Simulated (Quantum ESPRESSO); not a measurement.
# The Si K edge of CaSi₂

CaSi₂ (space group R3̄m, No. 166), with a = 3.838 Å and c = 15.836 Å. The absorbing Si atom has three Si at 2.41 Å as nearest neighbours. Quantum ESPRESSO's XSpectra gave the spectrum, with PBEsol and dipole transitions into the empty bands. One of the 9 atoms of the repeated cell carries a core hole, and the excited electron sits in the lowest empty state. Each line is drawn as a Lorentzian of 0.4 eV half width that widens to 1.75 eV at 25 eV.

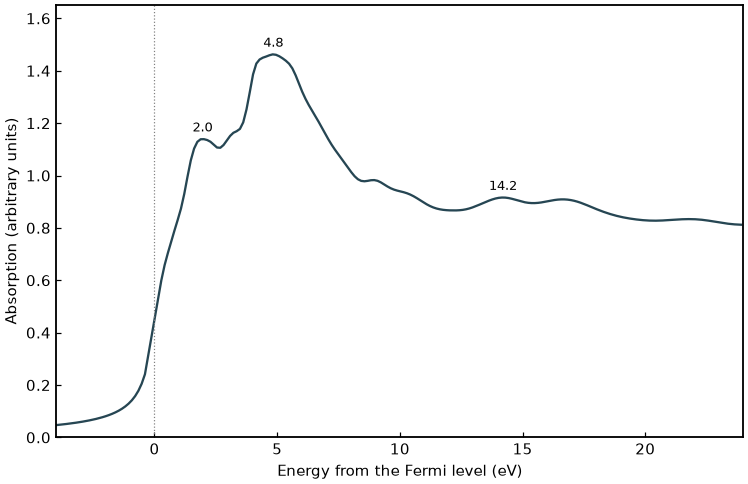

## Read from the plot

1. At what energy does the curve first reach half of its greatest height?
2. At what energy does the absorption peak in the range shown?
3. Where does the second highest maximum lie, and how high is it beside the highest?

## Answers

1. At about 0.6 eV.
2. 4.8 eV above the Fermi level.
3. At 2.0 eV, with 78 % of the height.

With holes 5.7 Å apart the shape may not be converged with the size of the cell. The cell comes from a calculation, not from diffraction.

Measured cost of the runs behind these results (PBEsol, CaSi2, cutoff 47 Ry), all on 4 MPI ranks of AMD EPYC 9R45 (Zen 5), shared host:

| program | run | atoms | k-mesh | core hole | wall time |
| --- | --- | --- | --- | --- | --- |
| Quantum ESPRESSO's pw.x | SCF | 3 | 8×8×8 | – | 12 s |
| Quantum ESPRESSO's pw.x | SCF | 9 | 5×5×5 | XCH | 34 s |
| Quantum ESPRESSO's xspectra.x | absorption spectrum | 9 | 6×6×6 | XCH | 4.2 min |

Each time is that of one step. Some steps read the files of earlier runs, which need not all be listed here.

[This study's Quantum ESPRESSO runs used version 7.5.]
